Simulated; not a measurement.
# Molecular dynamics of B₂SiH₆O (part 1 of 2)

The run: molecular dynamics of B₂SiH₆O, SMILES OBB[SiH3]. Method and program: RKS revPBE-d3bj/6-31G*.

The geometry comes from this level: PBE0-D4/def2-TZVP. Figures and captions count atoms from 1; the log counts them from 0 in places.

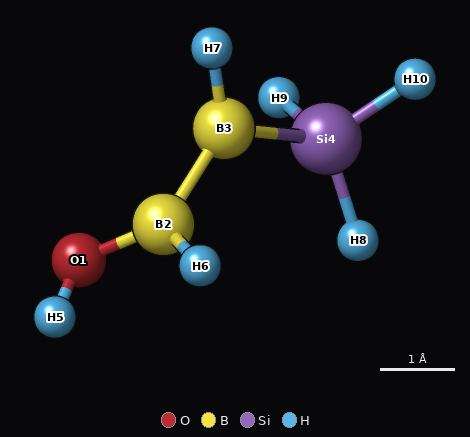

Figure 1. The starting structure (ball-and-stick view, seen at a tilt; atoms are numbered from 1 in the order of the input). Bond lengths as drawn: B–B 1.66 Å, B–H 1.20 to 1.21 Å, B–O 1.36 Å, B–Si 2.01 Å, H–O 0.96 Å and H–Si 1.49 Å.

### Input
```yaml
crystal:
  periodic: [false, false, false]
  atoms:
    - {symbol: O, position_ang: [-1.411429, 0.934889, -1.680607]}
    - {symbol: B, position_ang: [-0.730418, 1.158323, -0.528464]}
    - {symbol: B, position_ang: [0.691883, 0.408537, -0.113064]}
    - {symbol: Si, position_ang: [0.764805, -1.346075, 0.869510]}
    - {symbol: H, position_ang: [-2.225626, 1.439682, -1.746934]}
    - {symbol: H, position_ang: [-1.189331, 1.934122, 0.286136]}
    - {symbol: H, position_ang: [1.753371, 0.924384, -0.331453]}
    - {symbol: H, position_ang: [-0.536248, -1.800525, 1.432653]}
    - {symbol: H, position_ang: [1.192906, -2.350170, -0.151660]}
    - {symbol: H, position_ang: [1.773188, -1.354568, 1.966682]}
basis:
  gaussian: {orbitals: "6-31G*"}
hamiltonian: {xc: {name: revPBE}, dispersion: d3bj}
md: {timestep: 0.5 fs, n_steps: 30, ensemble: nvt_langevin, temperature: 700, initial_velocities: maxwell_boltzmann, friction: 0.01, seed: 730}
```

Launched with:
```bash
dft run in.yaml --threads 2 --pin off --events-out ev --progress --plain --max-ram 4352MiB
```

### Log
```
Functional definition: revPBE
  name "revPBE"
  cite "Zhang & Yang, Phys. Rev. Lett. 80, 890 (1998) doi:10.1103/PhysRevLett.80.890"
  cite "Perdew, Burke & Ernzerhof, Phys. Rev. Lett. 77, 3865 (1996) doi:10.1103/PhysRevLett.77.3865"
  parameter kappa = 1.245
  parameter beta = 0.06672455060314922
  exchange = pbe_x(kappa = kappa, mu = beta*pi^2/3)
  correlation = pbe_c(beta = beta)
895 factors; their error is unknown
mean field evaluation 1: about -11366.9101 eV, gradient 4.6e1 eV
mean field evaluation 2: about -11354.1634 eV, gradient 9.4e1 eV
mean field evaluation 4: about -11371.2347 eV, gradient 3.8e0 eV
mean field evaluation 8: about -11371.2858 eV, gradient 5.7e-2 eV
mean field evaluation 16: about -11371.2073 eV, gradient 1.9e-5 eV
mean field -11371.20728318 eV, -417.8841599759 hartree, gradient 1.9e-5 eV, S^2 0.000000; 0 other end points of the search recorded, 0 dependent functions left out
the calculation of the forces begins
reference -11371.20732698 eV, -417.8841615855 hartree; 19, 19 occupied and 57, 57 virtual orbitals, 895 factors
md step     0: t =     0.00 fs  T =   630.0 K  F+E_penalty+E_count = -11371.61852295 eV  E_kin = 0.814338 eV  (25 SCF iters)
these checks for a lower state are left out or cut short: starts, cluster_reference, orbital_swaps, neighbouring_geometries, increment
895 factors; their error is unknown
mean field -11371.21094388 eV, -417.8842945039 hartree, gradient 1.7e-5 eV, S^2 0.000000; 0 other end points of the search recorded, 0 dependent functions left out
the calculation of the forces begins
reference -11371.21098764 eV, -417.8842961122 hartree; 19, 19 occupied and 57, 57 virtual orbitals, 895 factors
md step     1: t =     0.50 fs  T =   662.1 K  F+E_penalty+E_count = -11371.62130048 eV  E_kin = 0.855837 eV  (27 SCF iters, 3 dispersion substeps)
[... from here on the SCF iterations and repeated set-up lines of each step are left out, up to the last step ...]
md step     2: t =     1.00 fs  T =   663.2 K  F+E_penalty+E_count = -11371.60310117 eV  E_kin = 0.857225 eV  (27 SCF iters, 3 dispersion substeps)
md step     3: t =     1.50 fs  T =   579.2 K  F+E_penalty+E_count = -11371.56728103 eV  E_kin = 0.748643 eV  (28 SCF iters, 3 dispersion substeps)
md step     4: t =     2.00 fs  T =   552.7 K  F+E_penalty+E_count = -11371.52253881 eV  E_kin = 0.714447 eV  (28 SCF iters, 3 dispersion substeps)
md step     5: t =     2.50 fs  T =   506.4 K  F+E_penalty+E_count = -11371.47360078 eV  E_kin = 0.654576 eV  (28 SCF iters, 3 dispersion substeps)
md step     6: t =     3.00 fs  T =   454.8 K  F+E_penalty+E_count = -11371.42303711 eV  E_kin = 0.587864 eV  (28 SCF iters, 3 dispersion substeps)
md step     7: t =     3.50 fs  T =   435.5 K  F+E_penalty+E_count = -11371.37519822 eV  E_kin = 0.562953 eV  (28 SCF iters, 3 dispersion substeps)
md step     8: t =     4.00 fs  T =   381.8 K  F+E_penalty+E_count = -11371.33580942 eV  E_kin = 0.493454 eV  (28 SCF iters, 3 dispersion substeps)
md step     9: t =     4.50 fs  T =   366.5 K  F+E_penalty+E_count = -11371.30790906 eV  E_kin = 0.473755 eV  (28 SCF iters, 3 dispersion substeps)
md step    10: t =     5.00 fs  T =   349.7 K  F+E_penalty+E_count = -11371.29165788 eV  E_kin = 0.452037 eV  (29 SCF iters, 3 dispersion substeps)
md step    11: t =     5.50 fs  T =   353.3 K  F+E_penalty+E_count = -11371.28649288 eV  E_kin = 0.456654 eV  (28 SCF iters, 3 dispersion substeps)
md step    12: t =     6.00 fs  T =   345.6 K  F+E_penalty+E_count = -11371.29139769 eV  E_kin = 0.446675 eV  (29 SCF iters, 3 dispersion substeps)
md step    13: t =     6.50 fs  T =   373.2 K  F+E_penalty+E_count = -11371.30546421 eV  E_kin = 0.482358 eV  (28 SCF iters, 3 dispersion substeps)
md step    14: t =     7.00 fs  T =   353.5 K  F+E_penalty+E_count = -11371.32493530 eV  E_kin = 0.456918 eV  (27 SCF iters, 3 dispersion substeps)
md step    15: t =     7.50 fs  T =   394.9 K  F+E_penalty+E_count = -11371.34615152 eV  E_kin = 0.510482 eV  (28 SCF iters, 3 dispersion substeps)
md step    16: t =     8.00 fs  T =   390.3 K  F+E_penalty+E_count = -11371.36078928 eV  E_kin = 0.504557 eV  (27 SCF iters, 3 dispersion substeps)
md step    17: t =     8.50 fs  T =   384.9 K  F+E_penalty+E_count = -11371.36196020 eV  E_kin = 0.497495 eV  (28 SCF iters, 3 dispersion substeps)
md step    18: t =     9.00 fs  T =   395.6 K  F+E_penalty+E_count = -11371.34737282 eV  E_kin = 0.511324 eV  (26 SCF iters, 3 dispersion substeps)
md step    19: t =     9.50 fs  T =   380.3 K  F+E_penalty+E_count = -11371.31963923 eV  E_kin = 0.491594 eV  (28 SCF iters, 3 dispersion substeps)
md step    20: t =    10.00 fs  T =   342.0 K  F+E_penalty+E_count = -11371.28824833 eV  E_kin = 0.442121 eV  (27 SCF iters, 3 dispersion substeps)
md step    21: t =    10.50 fs  T =   317.2 K  F+E_penalty+E_count = -11371.25990188 eV  E_kin = 0.409949 eV  (27 SCF iters, 3 dispersion substeps)
md step    22: t =    11.00 fs  T =   286.6 K  F+E_penalty+E_count = -11371.23625558 eV  E_kin = 0.370422 eV  (27 SCF iters, 3 dispersion substeps)
md step    23: t =    11.50 fs  T =   279.2 K  F+E_penalty+E_count = -11371.22611805 eV  E_kin = 0.360921 eV  (27 SCF iters, 3 dispersion substeps)
md step    24: t =    12.00 fs  T =   268.2 K  F+E_penalty+E_count = -11371.22868387 eV  E_kin = 0.346646 eV  (27 SCF iters, 3 dispersion substeps)
md step    25: t =    12.50 fs  T =   283.0 K  F+E_penalty+E_count = -11371.24220058 eV  E_kin = 0.365787 eV  (27 SCF iters, 3 dispersion substeps)
md step    26: t =    13.00 fs  T =   325.7 K  F+E_penalty+E_count = -11371.26865651 eV  E_kin = 0.420984 eV  (27 SCF iters, 3 dispersion substeps)
md step    27: t =    13.50 fs  T =   319.7 K  F+E_penalty+E_count = -11371.30483821 eV  E_kin = 0.413252 eV  (29 SCF iters, 3 dispersion substeps)
md step    28: t =    14.00 fs  T =   361.4 K  F+E_penalty+E_count = -11371.34522740 eV  E_kin = 0.467144 eV  (29 SCF iters, 3 dispersion substeps)
md step    29: t =    14.50 fs  T =   395.8 K  F+E_penalty+E_count = -11371.38167703 eV  E_kin = 0.511580 eV  (28 SCF iters, 3 dispersion substeps)
these checks for a lower state are left out or cut short: starts, cluster_reference, orbital_swaps, neighbouring_geometries, increment
895 factors; their error is unknown
mean field -11370.99650491 eV, -417.8764140172 hartree, gradient 2.0e-5 eV, S^2 0.000000; 0 other end points of the search recorded, 0 dependent functions left out
the calculation of the forces begins
reference -11370.99654853 eV, -417.8764156201 hartree; 19, 19 occupied and 57, 57 virtual orbitals, 895 factors
895 factors; their error is unknown
mean field evaluation 256: about -11371.0762 eV, gradient 5.7e-2 eV
mean field -11370.99650491 eV, -417.8764140172 hartree, gradient 2.0e-5 eV, S^2 0.000000; 1 other end points of the search recorded, 0 dependent functions left out
the calculation of the forces begins
reference -11370.99654853 eV, -417.8764156201 hartree; 19, 19 occupied and 57, 57 virtual orbitals, 895 factors
md step    30: t =    15.00 fs  T =   398.4 K  F+E_penalty+E_count = -11371.40858670 eV  E_kin = 0.514969 eV  (26 SCF iters, 3 dispersion substeps)
```

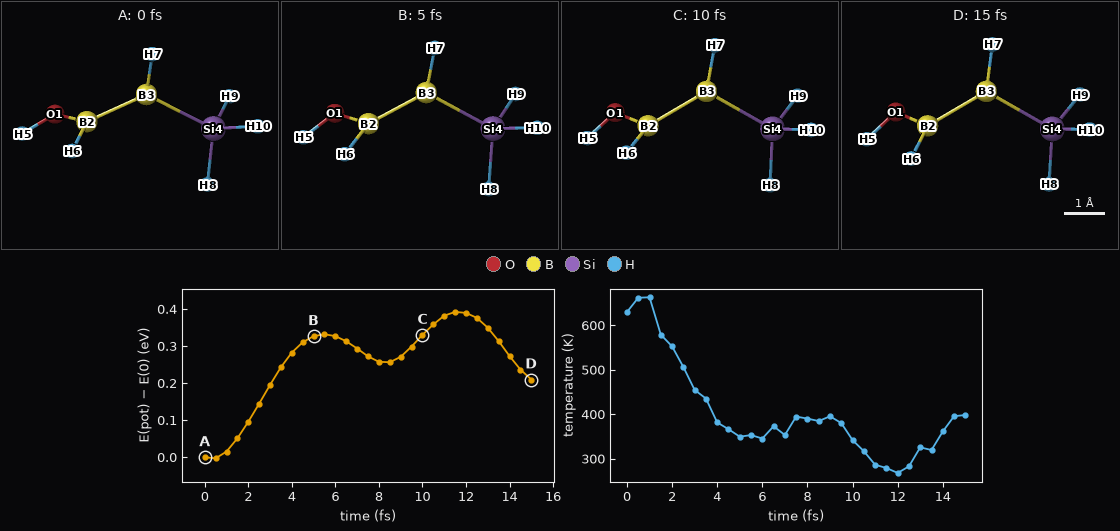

Figure 2. Frames of the molecular dynamics (ball-and-stick, seen at a tilt) above the curves, on which the letters mark them. The trajectory kept here has 31 frames over 15 fs. The temperature starts at 630 K, ranges from 268 to 663 K and averages 345 K over the second half. The potential energy ends 0.210 eV above its first value. After an unweighted best fit of the last frame on the first, the root-mean-square displacement is 0.21 Å, and H7 has moved furthest (0.41 Å).

```
Total energy: -11371.40863031 eV, -417.8915593464 hartree
Atom 0 at    -1.394968     0.942113    -1.602147 Å, force    -1.472817     0.404170     0.767896 eV/Å
Atom 1 at    -0.783936     1.140701    -0.376556 Å, force     1.128005     0.651367     0.093126 eV/Å
Atom 2 at     0.742867     0.368672    -0.198037 Å, force    -0.786374     0.004652    -0.285805 eV/Å
Atom 3 at     0.787942    -1.344135     0.862221 Å, force     0.327356     0.165506    -0.217199 eV/Å
Atom 4 at    -2.313267     1.330023    -1.480495 Å, force     0.833310    -0.387509    -0.609119 eV/Å
Atom 5 at    -1.304681     1.909055     0.468559 Å, force     0.166074    -0.644992    -0.392715 eV/Å
Atom 6 at     1.775104     0.615812    -0.791518 Å, force    -0.141032     0.189633     0.238764 eV/Å
Atom 7 at    -0.448683    -1.845286     1.496835 Å, force    -0.453777    -0.173204     0.024047 eV/Å
Atom 8 at     1.456455    -2.391857     0.047259 Å, force    -0.058941    -0.387424    -0.260297 eV/Å
Atom 9 at     1.743427    -1.153825     1.962372 Å, force     0.458195     0.177800     0.641303 eV/Å
Dipole moment:    -0.318841     0.204936    -0.027351 e Å
```

### Trajectory as extended XYZ (Å, eV, eV/Å), 31 frames, from step=0 to step=30
```
10
Properties=species:S:1:pos:R:3:forces:R:3 step=0 time_fs=0.0 energy=-11371.61852 temperature=630.0
O    -1.4114    0.9349   -1.6806    0.3391  -0.6566  -0.7196
B    -0.7304    1.1583   -0.5285    0.1853   0.1130   0.3990
B     0.6919    0.4085   -0.1131   -0.0128  -0.0064  -0.0264
Si    0.7648   -1.3461    0.8695   -0.0408   0.1647  -0.0022
H    -2.2256    1.4397   -1.7469   -0.6842   0.4747   0.0316
H    -1.1893    1.9341    0.2861   -0.0715   0.1678   0.2098
H     1.7534    0.9244   -0.3315    0.2382   0.1059  -0.0306
H    -0.5362   -1.8005    1.4327   -0.2194  -0.1169   0.1006
H     1.1929   -2.3502   -0.1517    0.0780  -0.1956  -0.1625
H     1.7732   -1.3546    1.9667    0.1882  -0.0506   0.2002
10
Properties=species:S:1:pos:R:3:forces:R:3 step=1 time_fs=0.5 energy=-11371.62130 temperature=662.1
O    -1.4121    0.9379   -1.6786    0.5463  -0.8083  -0.6645
B    -0.7305    1.1534   -0.5228   -0.0507   0.4291   0.4081
B     0.6944    0.4091   -0.1186    0.0975  -0.0508   0.0107
Si    0.7643   -1.3455    0.8679   -0.0413  -0.0550   0.2754
H    -2.2284    1.4337   -1.7349   -0.8272   0.5690   0.0248
H    -1.2093    1.9471    0.2813    0.0829  -0.0427   0.1135
H     1.7656    0.9088   -0.3478    0.1346   0.0816  -0.0213
H    -0.5490   -1.8079    1.4507    0.0868  -0.0065  -0.0551
H     1.2045   -2.3633   -0.1498    0.0118  -0.0743  -0.0391
H     1.7853   -1.3460    1.9808   -0.0407  -0.0421  -0.0526
10
Properties=species:S:1:pos:R:3:forces:R:3 step=2 time_fs=1.0 energy=-11371.60310 temperature=663.2
O    -1.4125    0.9403   -1.6767    0.6305  -0.8731  -0.6088
B    -0.7309    1.1485   -0.5167   -0.2905   0.7359   0.4060
B     0.6970    0.4096   -0.1238    0.2081  -0.0902   0.0393
Si    0.7638   -1.3449    0.8665   -0.0124  -0.2814   0.5026
H    -2.2330    1.4289   -1.7225   -0.8449   0.5818   0.0258
H    -1.2308    1.9593    0.2776    0.2424  -0.2532   0.0225
H     1.7774    0.8938   -0.3654    0.0256   0.0559  -0.0062
H    -0.5609   -1.8161    1.4680    0.3524   0.0926  -0.1988
H     1.2185   -2.3779   -0.1484   -0.0643   0.0691   0.1006
H     1.7962   -1.3367    1.9961   -0.2468  -0.0373  -0.2830
10
Properties=species:S:1:pos:R:3:forces:R:3 step=3 time_fs=1.5 energy=-11371.56728 temperature=579.2
O    -1.4122    0.9427   -1.6752    0.6130  -0.8735  -0.5529
B    -0.7313    1.1437   -0.5104   -0.5252   1.0336   0.3973
B     0.6997    0.4103   -0.1285    0.3045  -0.1359   0.0598
Si    0.7634   -1.3444    0.8653    0.0194  -0.4878   0.6651
H    -2.2389    1.4249   -1.7105   -0.7614   0.5335   0.0307
H    -1.2525    1.9714    0.2750    0.4013  -0.4603  -0.0623
H     1.7884    0.8784   -0.3833   -0.0721   0.0393   0.0107
H    -0.5715   -1.8233    1.4835    0.5662   0.1739  -0.3207
H     1.2325   -2.3931   -0.1470   -0.1405   0.2141   0.2359
H     1.8046   -1.3269    2.0099   -0.4052  -0.0369  -0.4636
10
Properties=species:S:1:pos:R:3:forces:R:3 step=4 time_fs=2.0 energy=-11371.52254 temperature=552.7
O    -1.4117    0.9450   -1.6736    0.4871  -0.8096  -0.4962
B    -0.7320    1.1396   -0.5038   -0.7274   1.2890   0.3636
B     0.7029    0.4110   -0.1329    0.3804  -0.1789   0.0714
Si    0.7631   -1.3440    0.8643    0.0447  -0.6424   0.7927
H    -2.2467    1.4214   -1.6997   -0.5682   0.4240   0.0390
H    -1.2729    1.9819    0.2728    0.5402  -0.6359  -0.1193
H     1.7990    0.8632   -0.4014   -0.1623   0.0283   0.0291
H    -0.5803   -1.8283    1.4971    0.7303   0.2366  -0.4194
H     1.2447   -2.4069   -0.1445   -0.2022   0.3310   0.3425
H     1.8104   -1.3159    2.0225   -0.5225  -0.0421  -0.6033
10
Properties=species:S:1:pos:R:3:forces:R:3 step=5 time_fs=2.5 energy=-11371.47360 temperature=506.4
O    -1.4111    0.9473   -1.6719    0.2696  -0.7036  -0.4483
B    -0.7331    1.1361   -0.4971   -0.8835   1.4985   0.3028
B     0.7065    0.4115   -0.1377    0.4588  -0.2085   0.0728
Si    0.7630   -1.3438    0.8636    0.0679  -0.7513   0.8862
H    -2.2559    1.4191   -1.6903   -0.2888   0.2701   0.0462
H    -1.2917    1.9912    0.2685    0.6539  -0.7705  -0.1350
H     1.8102    0.8486   -0.4211   -0.2722   0.0100   0.0554
H    -0.5880   -1.8320    1.5085    0.8586   0.2846  -0.4981
H     1.2562   -2.4186   -0.1416   -0.2534   0.4231   0.4272
H     1.8146   -1.3037    2.0331   -0.6109  -0.0526  -0.7092
10
Properties=species:S:1:pos:R:3:forces:R:3 step=6 time_fs=3.0 energy=-11371.42304 temperature=454.8
O    -1.4102    0.9493   -1.6705    0.0368  -0.5998  -0.4094
B    -0.7344    1.1332   -0.4910   -0.9903   1.6656   0.2333
B     0.7105    0.4117   -0.1424    0.5326  -0.2207   0.0589
Si    0.7631   -1.3435    0.8632    0.1074  -0.8361   0.9379
H    -2.2645    1.4176   -1.6809   -0.0072   0.1178   0.0438
H    -1.3090    1.9992    0.2617    0.7468  -0.8705  -0.1179
H     1.8216    0.8350   -0.4418   -0.3954  -0.0139   0.0903
H    -0.5934   -1.8343    1.5174    0.9485   0.3173  -0.5552
H     1.2680   -2.4290   -0.1388   -0.3024   0.5063   0.5036
H     1.8182   -1.2907    2.0412   -0.6768  -0.0660  -0.7853
10
Properties=species:S:1:pos:R:3:forces:R:3 step=7 time_fs=3.5 energy=-11371.37520 temperature=435.5
O    -1.4092    0.9511   -1.6692   -0.2107  -0.4876  -0.3640
B    -0.7359    1.1311   -0.4850   -1.0506   1.7838   0.1509
B     0.7149    0.4116   -0.1467    0.5630  -0.2286   0.0376
Si    0.7633   -1.3430    0.8631    0.1456  -0.9054   0.9648
H    -2.2727    1.4172   -1.6710    0.2813  -0.0379   0.0296
H    -1.3251    2.0053    0.2535    0.8191  -0.9372  -0.0756
H     1.8317    0.8210   -0.4628   -0.4939  -0.0272   0.1235
H    -0.5967   -1.8358    1.5257    1.0115   0.3411  -0.6002
H     1.2798   -2.4383   -0.1352   -0.3473   0.5775   0.5668
H     1.8204   -1.2782    2.0471   -0.7180  -0.0785  -0.8333
10
Properties=species:S:1:pos:R:3:forces:R:3 step=8 time_fs=4.0 energy=-11371.33581 temperature=381.8
O    -1.4083    0.9525   -1.6678   -0.4671  -0.3683  -0.3061
B    -0.7379    1.1296   -0.4788   -1.0613   1.8609   0.0600
B     0.7193    0.4110   -0.1510    0.5556  -0.2365   0.0172
Si    0.7635   -1.3425    0.8632    0.1769  -0.9491   0.9732
H    -2.2804    1.4178   -1.6597    0.5648  -0.1922   0.0011
H    -1.3382    2.0101    0.2455    0.8678  -0.9785  -0.0197
H     1.8402    0.8060   -0.4835   -0.5655  -0.0286   0.1509
H    -0.5979   -1.8361    1.5324    1.0460   0.3540  -0.6308
H     1.2907   -2.4457   -0.1298   -0.3830   0.6252   0.6065
H     1.8206   -1.2672    2.0505   -0.7343  -0.0869  -0.8523
10
Properties=species:S:1:pos:R:3:forces:R:3 step=9 time_fs=4.5 energy=-11371.30791 temperature=366.5
O    -1.4075    0.9538   -1.6663   -0.6945  -0.2663  -0.2364
B    -0.7403    1.1285   -0.4727   -1.0198   1.9032  -0.0354
B     0.7234    0.4100   -0.1552    0.5265  -0.2398  -0.0010
Si    0.7635   -1.3419    0.8632    0.2136  -0.9685   0.9746
H    -2.2873    1.4180   -1.6466    0.8003  -0.3205  -0.0437
H    -1.3478    2.0139    0.2380    0.8905  -0.9981   0.0460
H     1.8474    0.7907   -0.5029   -0.6200  -0.0221   0.1727
H    -0.5964   -1.8350    1.5368    1.0455   0.3540  -0.6443
H     1.3014   -2.4508   -0.1221   -0.4089   0.6473   0.6200
H     1.8187   -1.2580    2.0522   -0.7331  -0.0891  -0.8523
10
Properties=species:S:1:pos:R:3:forces:R:3 step=10 time_fs=5.0 energy=-11371.29166 temperature=349.7
O    -1.4065    0.9551   -1.6643   -0.8525  -0.2123  -0.1781
B    -0.7429    1.1276   -0.4665   -0.9374   1.9177  -0.1319
B     0.7274    0.4087   -0.1593    0.4569  -0.2467  -0.0080
Si    0.7634   -1.3412    0.8631    0.2493  -0.9702   0.9717
H    -2.2926    1.4163   -1.6342    0.9537  -0.4002  -0.0899
H    -1.3548    2.0165    0.2304    0.8910  -0.9951   0.1256
H     1.8526    0.7744   -0.5206   -0.6388  -0.0019   0.1819
H    -0.5924   -1.8339    1.5401    1.0193   0.3469  -0.6475
H     1.3116   -2.4536   -0.1126   -0.4255   0.6473   0.6124
H     1.8152   -1.2505    2.0527   -0.7160  -0.0855  -0.8364
```

The run behind this (10 atoms in its input) took 36 s of wall time on 2 threads of Arm Neoverse V1. The host was shared with other jobs. The program was a development build.
